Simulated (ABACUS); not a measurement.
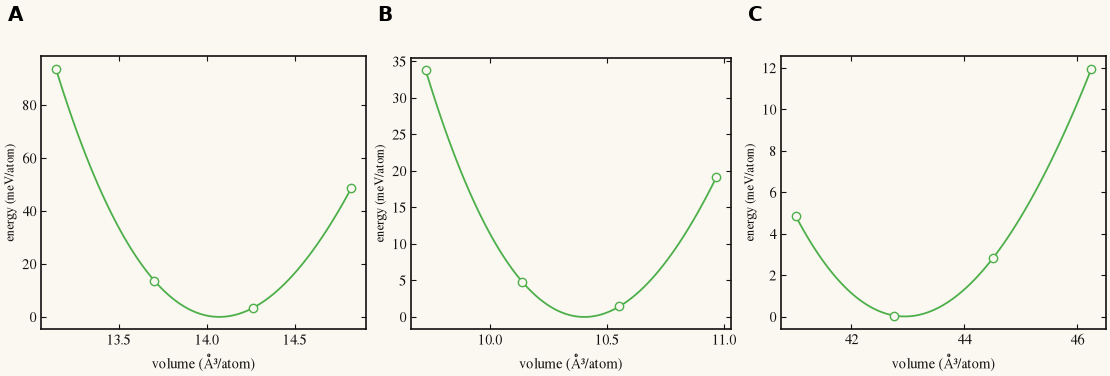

Each panel shows the energy against volume for one of these solids: Ca, Fm-3m (No. 225); Os, P6_3/mmc (No. 194); SiC, F-43m (No. 216).

Calculation (ABACUS 3.10.1): DFT in plane waves or numerical atomic orbitals with pseudopotentials, no spin polarisation; energies at scaled volumes of the given cell, shape and fractions fixed, counted from the fit's minimum, third-order Birch-Murnaghan fit. Level: r2SCAN.

Which panel belongs to which solid?

A is Os (energy from 3.38 meV/atom to 93.70 meV/atom, V0 14.07 Å³/atom, B0 430 GPa); B is SiC (energy from 1.45 meV/atom to 33.78 meV/atom, V0 10.4 Å³/atom, B0 219 GPa); C is Ca (energy from 0.04 meV/atom to 11.97 meV/atom, V0 42.95 Å³/atom, B0 16.7 GPa).

For Ca, limits of the calculation: coarse k mesh.

For Os, limits of the calculation: coarse k mesh; home made orbitals; shape and atomic fractions are frozen while scaling, which makes layered, chain and framework solids too stiff.

Timing: 14 of the runs behind this (r2SCAN equation of state) needed 5 s to 1.7 min of wall time each (median 7.8 s), on 4 MPI ranks of AMD EPYC 7R13 (Zen 3) or Intel Xeon Platinum 8488C (Sapphire Rapids). Launch command of the longest: `OMP_NUM_THREADS=1 mpirun -np 4 abacus > log`. The hosts were shared, so the times are rough.
